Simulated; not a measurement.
## Single-point calculation, with input and output: HfGeS

The run: single-point calculation of HfGeS (P4/nmm, 6 atoms in the cell). Method and program: DFT r2SCAN, scalar-relativistic, plane waves, PAW, no spin polarisation.

The structure derives from an entry of the Crystallography Open Database. It belongs to a series of runs on one base structure; here: the database's cell and atoms. Figures and captions count atoms from 1; the log counts them from 0 in places.

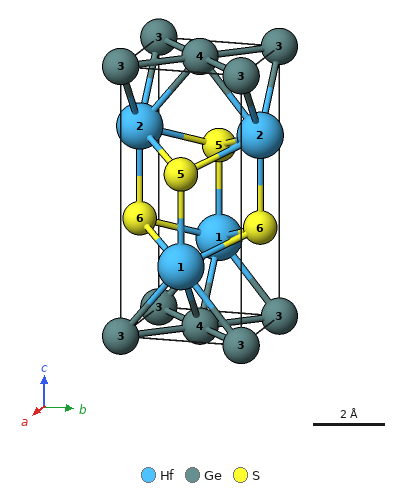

Figure 1. The structure (ball-and-stick view of the cell of the calculation, seen slightly off an axis; atoms are numbered from 1 in the order of the input). An atom can appear more than once, as a periodic image. Near neighbours in the periodic cell (some may lie outside the picture): Hf has 4 Ge at 2.83 Å and 5 S at 2.69 to 2.72 Å; Ge has 4 Ge at 2.55 Å and 4 Hf at 2.83 Å; S has 5 Hf at 2.69 to 2.72 Å.

### The input
```yaml
crystal:
  lattice:
    - [3.61, 0.0, 0.0]
    - [0.0, 3.61, 0.0]
    - [0.0, 0.0, 7.94]
  atoms:
    - { symbol: Hf, position: [0.0, 0.5, 0.275] }
    - { symbol: Hf, position: [0.5, 0.0, 0.725] }
    - { symbol: Ge, position: [0.0, 0.0, 0.0] }
    - { symbol: Ge, position: [0.5, 0.5, 0.0] }
    - { symbol: S, position: [0.0, 0.5, 0.617] }
    - { symbol: S, position: [0.5, 0.0, 0.383] }
basis:
  ecutwfc: 500
kpoints:
  mp_grid: { grid: [10, 10, 6] }
hamiltonian:
  xc: r2scan
scf:
  occupations: { method: gaussian, width: 0.1 }
output:
  forces: true
  stress: true
  eigenvalues: true
  populations: true
```

Hardware: 1 thread of Arm Neoverse V2, 24 GiB of memory available, shared host.

Launched with:
```bash
dft run input.yaml --threads 1 --pin off --max-ram 2560MiB --backend cpu --events-out ev --progress --plain --runs-dir out
```

### The program's output
```
Engine: dft, aarch64-unknown-linux-gnu
Pseudopotentials: kind: paw
Pseudopotential: Hf, paw, valence charge 26, recommended cutoff 500 eV (meta_gga), Hf.paw
Pseudopotential: Ge, paw, valence charge 14, recommended cutoff 500 eV (meta_gga), Ge.paw
Pseudopotential: S, paw, valence charge 6, recommended cutoff 500 eV (meta_gga), S.paw
Functional definition: r2SCAN
  parameter k0 = 0.174
  parameter k1 = 0.065
  parameter a1 = 4.9479
  exchange = r2scan_x(k0 = k0, k1 = k1, a1 = a1)
  correlation = r2scan_c
Crystal: 6 atoms, lattice volume = 103.475 Å³
Basis set: ecut = 500 eV, 2669 PW (Γ), exchange–correlation on 108×108×240 points (64 copies of the dense FFT grid, shifted against one another)
Bands: 56, of which v1, the nominal top of the filled ones, is band 46 counted from 1 (45 counted from 0)
Symmetry: 16 space group operations
Space group: P4/nmm (ITA 129), of the structure as read, at distance tolerance 4.7e-5 Å
k-points: 84 of 600
Non-local potential: Hf, projectors of the file, l = 0: 3, l = 1: 2, l = 2: 2, l = 3: 3
Non-local potential: Ge, projectors of the file, l = 0: 2, l = 1: 2, l = 2: 3, l = 3: 1
Non-local potential: S, projectors of the file, l = 0: 2, l = 1: 2, l = 2: 2
PAW form: soft (Blöchl's): semilocal exchange-correlation on the pseudo side does not see the compensation charge
PAW frozen core: Hf, regenerated for the run's functional (the file was generated under x = pbe(κ = 0.804, μ = 0.2195149727645171), c = pbe(β = 0.06672455060314922))
PAW frozen core: Ge, regenerated for the run's functional (the file was generated under x = pbe(κ = 0.804, μ = 0.2195149727645171), c = pbe(β = 0.06672455060314922))
PAW frozen core: S, regenerated for the run's functional (the file was generated under x = pbe(κ = 0.804, μ = 0.2195149727645171), c = pbe(β = 0.06672455060314922))
PAW one-centre angular grid: Hf, 974 points (default); XC on 160 Gauss nodes
PAW one-centre angular grid: Ge, 590 points (default); XC on 160 Gauss nodes
PAW one-centre angular grid: S, 302 points (default); XC on 160 Gauss nodes
Initial density: superposition of atomic densities (neutral atoms: chi_scale 0, normalization atom), corrected by the library's trained network
Initial wavefunctions: pseudopotential atomic-orbital guess
Functional: x = r2scan, c = r2scan; τ floored in thin density (d = 2e-4 eV/Å³)
SCF iter   1: F=—  HF=-41890.558168 eV  |F-HF|=—  |Δ(HF+E_count)|=         —  Δρ=7.79e-3  dr2=3.51e-2  dr2_τ=8.67e-2  ethr=1.77e-3  ⟨swp⟩=5.8  Hψ=15817  notcnv=0
preconditioner: auto → Kerker (q_TF=auto, 2.675 Å⁻¹)  [metal: Δε(μ)=0.020 eV  Ē_g=19.643 eV  σ=0.100 eV  W_gap=0.11  n_scr=38 (ndim 8)  ℏωp=34.2 eV  f_vac=0.000  D(μ)=1.30/eV (n_scr^D=2)]
SCF iter   2: F=—  HF=-41890.666430 eV  |F-HF|=—  |Δ(HF+E_count)|=   1.08e-1  Δρ=4.06e-3  dr2=1.49e-2  dr2_τ=2.07e-3  ethr=3.82e-5  ⟨swp⟩=2.0  Hψ=9905  notcnv=0  defer=259
SCF iter   3: F=—  HF=-41890.666188 eV  |F-HF|=—  |Δ(HF+E_count)|=   2.42e-4  Δρ=2.97e-3  dr2=7.59e-3  dr2_τ=3.24e-4  ethr=1.62e-5  ⟨swp⟩=2.0  Hψ=5928  notcnv=0  defer=259
SCF iter   4: F=—  HF=-41890.668321 eV  |F-HF|=—  |Δ(HF+E_count)|=   2.13e-3  Δρ=6.20e-4  dr2=7.37e-4  dr2_τ=3.29e-5  ethr=8.25e-6  ⟨swp⟩=2.1  Hψ=7701  notcnv=0  defer=259
SCF iter   5: F=—  HF=-41890.667991 eV  |F-HF|=—  |Δ(HF+E_count)|=   3.30e-4  Δρ=3.36e-4  dr2=1.59e-4  dr2_τ=5.45e-6  ethr=8.01e-7  ⟨swp⟩=2.0  Hψ=7642  notcnv=0  defer=259
SCF iter   6: F=—  HF=-41890.668012 eV  |F-HF|=—  |Δ(HF+E_count)|=   2.11e-5  Δρ=1.24e-4  dr2=4.79e-5  dr2_τ=2.31e-6  ethr=1.73e-7  ⟨swp⟩=2.0  Hψ=6832  notcnv=0  defer=259
SCF iter   7: F=—  HF=-41890.668006 eV  |F-HF|=—  |Δ(HF+E_count)|=   6.57e-6  Δρ=4.22e-5  dr2=3.90e-6  dr2_τ=6.38e-8  ethr=5.20e-8  ⟨swp⟩=2.0  Hψ=5398  notcnv=0  defer=259
SCF iter   8: F=—  HF=-41890.668006 eV  |F-HF|=—  |Δ(HF+E_count)|=   3.25e-7  Δρ=1.09e-5  dr2=2.02e-7  dr2_τ=5.27e-9  ethr=4.24e-9  ⟨swp⟩=2.0  Hψ=8155  notcnv=0  defer=259
SCF iter   9: F=-41890.668006 eV  HF=-41890.668006 eV  |F-HF|=1.22e-8  |Δ(HF+E_count)|=   4.98e-8  Δρ=3.36e-6  dr2=2.61e-8  dr2_τ=1.11e-9  ethr=1.09e-10  ⟨swp⟩=8.3  Hψ=19475  notcnv=0
SCF 1 converged in 9 iterations: F = -41890.668006 eV  dr2 = 2.61e-8
  greatest PAW one-centre occupation: 0.998 electrons in one spin orbital (limit 2), on the Hf atom at site 1 (counted from 0), in its partial waves of l = 3
```

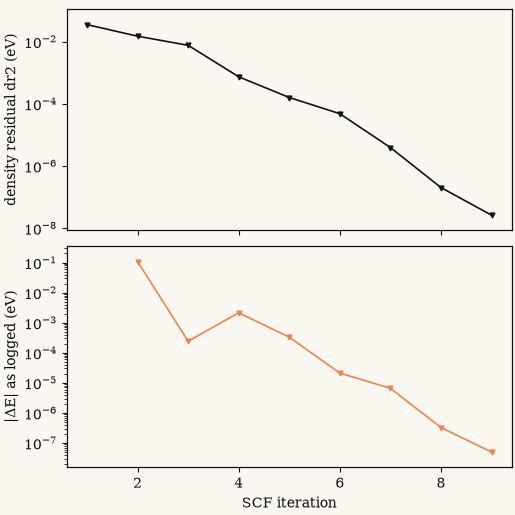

Figure 2. Convergence of the self-consistent field: density residual dr2 and size of the energy change against the SCF iteration. The residual falls at every step.

```
SCF converged after 9 iterations
Free energy (F): -41890.668006 eV
Harris-Foulkes:  -41890.668006 eV  (|F-HF|=1.22e-8)
Internal energy: -41890.661376 eV  (E = F + TS)
E sigma→0 (E₀):  -41890.664691 eV
Entropy (-TS):   -0.006630 eV (-1.105 meV/atom)
Fermi energy:    16.558434 eV
--- Per-component energies (eV) ---
  E_band       = -212.733695
  E_kinetic    = 1287.352571
  E_local      = -16251.094346  (includes V_loc(G=0)·N_el)
  E_nonlocal   = -1601.482669
  E_hartree    = 7517.196692
  E_xc         = -892.416034
  E_vxc        = -916.266917  (∫ρ·V_xc dr)
  E_paw        = -19187.970038  (= ΣΔE_a)
  E_vpaw       = 2189.515738  (= ΣTr[D̂ρ^β])
  E_aug_tail   = 0.000032  (compensation charges beyond the density's cutoff)
  E_vtau       = 44.854124  (kinetic-family band-sum trace: ∫τ·v_τ [+ j·A + Jᵃ·Aᵃ] dr)
  E_ewald      = -12760.499563
  E_core_change = -1.748021  (= ΣΔE_core)
  E_smearing   = -0.006630  (= −TS)
  E_closure    = -0.000000  (closes the sum)
  Σ components = -41890.668006   (vs F -41890.668006, Δ=0.00e0)
--- Forces (eV/Å), atoms counted from 1 ---
  atom   1  Hf     0.00000000     0.00000000    -0.12189368
  atom   2  Hf     0.00000000     0.00000000     0.12189368
  atom   3  Ge     0.00000000     0.00000000     0.00000000
  atom   4  Ge     0.00000000     0.00000000    -0.00000000
  atom   5  S      0.00000000     0.00000000     0.24959632
  atom   6  S      0.00000000     0.00000000    -0.24959632
  max |Σ_I F_I| component: 5.55e-17 eV/Å
--- Stress (GPa, compression-positive) ---
        0.858922       0.000000       0.000000
        0.000000       0.858922       0.000000
        0.000000       0.000000       0.882182
  P = ⅓ Tr σ = 0.8667 GPa (8.667 kbar)
--- Band table (eV; the first three rows and the last of 84) ---
  k-point 0: bands = ["-48.5610", "-48.5606", "-16.5799", "-16.5438", "-16.5346", "-16.5346", "-16.5311", "-16.5311", "-9.2698", "-9.1325", "-8.9962", "-8.9599", "-8.9599", "-8.8444", "-8.8306", "-8.8306", "-8.7828", "-8.7205", "0.0823", "1.7764", "2.9790", "2.9790", "2.9798", "2.9798", "2.9922", "2.9980", "3.0013", "3.0054", "3.0069", "3.0119", "3.0119", "3.0170", "3.0170", "3.0260", "3.0494", "10.0118", "10.0679", "11.6043", "11.6043", "12.3335", "13.2760", "13.2760", "13.7139", "13.7139", "13.9939", "14.7181", "16.2880", "17.0527", "17.7743", "17.8878", "17.8878", "18.0798", "19.1109", "20.6856", "20.6856", "20.7322"]
  k-point 1: bands = ["-48.5610", "-48.5606", "-16.5784", "-16.5454", "-16.5347", "-16.5347", "-16.5309", "-16.5309", "-9.2698", "-9.1325", "-8.9962", "-8.9599", "-8.9599", "-8.8444", "-8.8306", "-8.8306", "-8.7828", "-8.7205", "0.1073", "1.7115", "2.9681", "2.9791", "2.9791", "2.9798", "2.9798", "2.9982", "3.0010", "3.0054", "3.0065", "3.0069", "3.0122", "3.0122", "3.0167", "3.0167", "3.1310", "9.5997", "10.6614", "11.6075", "11.6075", "12.3571", "13.2655", "13.2655", "13.7158", "13.7158", "13.9039", "14.3260", "16.4357", "17.1925", "17.7816", "17.9406", "17.9406", "18.0712", "19.1962", "20.5738", "20.5738", "20.6827"]
  k-point 2: bands = ["-48.5610", "-48.5606", "-16.5746", "-16.5492", "-16.5349", "-16.5349", "-16.5307", "-16.5307", "-9.2698", "-9.1325", "-8.9962", "-8.9599", "-8.9599", "-8.8444", "-8.8306", "-8.8306", "-8.7828", "-8.7204", "0.1619", "1.5843", "2.9468", "2.9792", "2.9792", "2.9797", "2.9797", "2.9988", "3.0005", "3.0045", "3.0054", "3.0069", "3.0131", "3.0131", "3.0157", "3.0157", "3.2230", "9.3373", "11.4604", "11.6139", "11.6139", "12.4096", "13.2445", "13.2445", "13.4320", "13.7195", "13.7195", "13.7357", "16.7349", "17.5563", "17.7975", "18.0527", "18.0555", "18.0555", "19.1749", "20.3531", "20.3531", "20.6079"]
  k-point 83: bands = ["-48.5536", "-48.5536", "-16.6488", "-16.6488", "-16.6451", "-16.6451", "-16.5311", "-16.5311", "-9.1145", "-9.1145", "-8.9794", "-8.9794", "-8.9589", "-8.9589", "-8.8181", "-8.8181", "-8.7797", "-8.7797", "1.7582", "1.7582", "2.9870", "2.9870", "2.9871", "2.9871", "3.0015", "3.0015", "3.0052", "3.0052", "3.0088", "3.0088", "3.0163", "3.0163", "3.0566", "3.0566", "7.6399", "7.6399", "9.2778", "9.2778", "9.3815", "9.3815", "12.0312", "12.0312", "12.0893", "12.0893", "13.5752", "13.5752", "18.0254", "18.0254", "19.5635", "19.5635", "19.6218", "19.6218", "19.9640", "19.9640", "21.3051", "21.3051"]
--- Löwdin populations: 6 sites ---
  site symbol       q [e]
     0     Hf     25.4495
     1     Hf     25.4495
     2     Ge     14.1576
     3     Ge     14.1576
     4      S      6.2752
     5      S      6.2752
  spilling = 0.002558 (of n_electrons = 92.000000)
```

### File populations.tsv
```
# site	symbol	l	j	q
# orbitals = lowdin
# n_electrons = 92.000000
# spilling = 0.002558
0	Hf	0_5S	-	1.971643
0	Hf	0_6S	-	0.498774
0	Hf	1_5P	-	5.989927
0	Hf	2_5D	-	2.992243
0	Hf	3_4F	-	13.996919
1	Hf	0_5S	-	1.971643
1	Hf	0_6S	-	0.498774
1	Hf	1_5P	-	5.989927
1	Hf	2_5D	-	2.992243
1	Hf	3_4F	-	13.996919
2	Ge	0_4S	-	1.286957
2	Ge	1_4P	-	2.875318
2	Ge	2_3D	-	9.995372
3	Ge	0_4S	-	1.286957
3	Ge	1_4P	-	2.875318
3	Ge	2_3D	-	9.995372
4	S	0_3S	-	1.652772
4	S	1_3P	-	4.622400
5	S	0_3S	-	1.652772
5	S	1_3P	-	4.622400
```

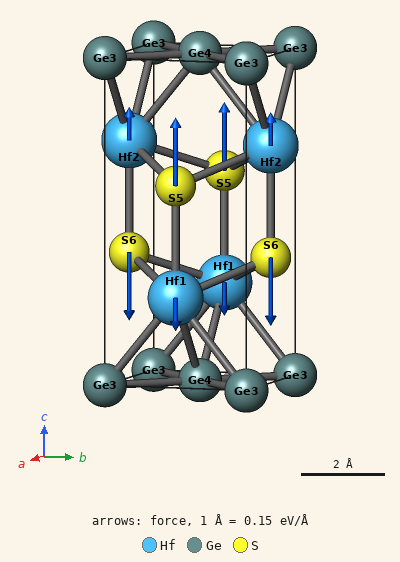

Figure 3. Forces on the atoms as blue arrows (ball-and-stick view of the cell of the calculation, seen slightly off an axis; atoms are numbered from 1 in the order of the input). The largest act on S5, S6 (0.25 eV/Å); Hf1, Hf2 (0.12 eV/Å). The geometry is not a stationary point of this energy.

### Summary

```tsv
quantity	value
outcome	converged
space group (tolerance 0.01 Å)	P4/nmm (129)
electrons treated	92
free energy	−41890.6680 eV
Fermi energy	16.558 eV
gap on the k-point mesh	none (metallic)
pressure	0.87 GPa
largest force (length of the vector)	0.250 eV/Å
wall time	80 s
peak memory	0.8 GiB
```

Spin–orbit coupling is left out, which matters for Hf.
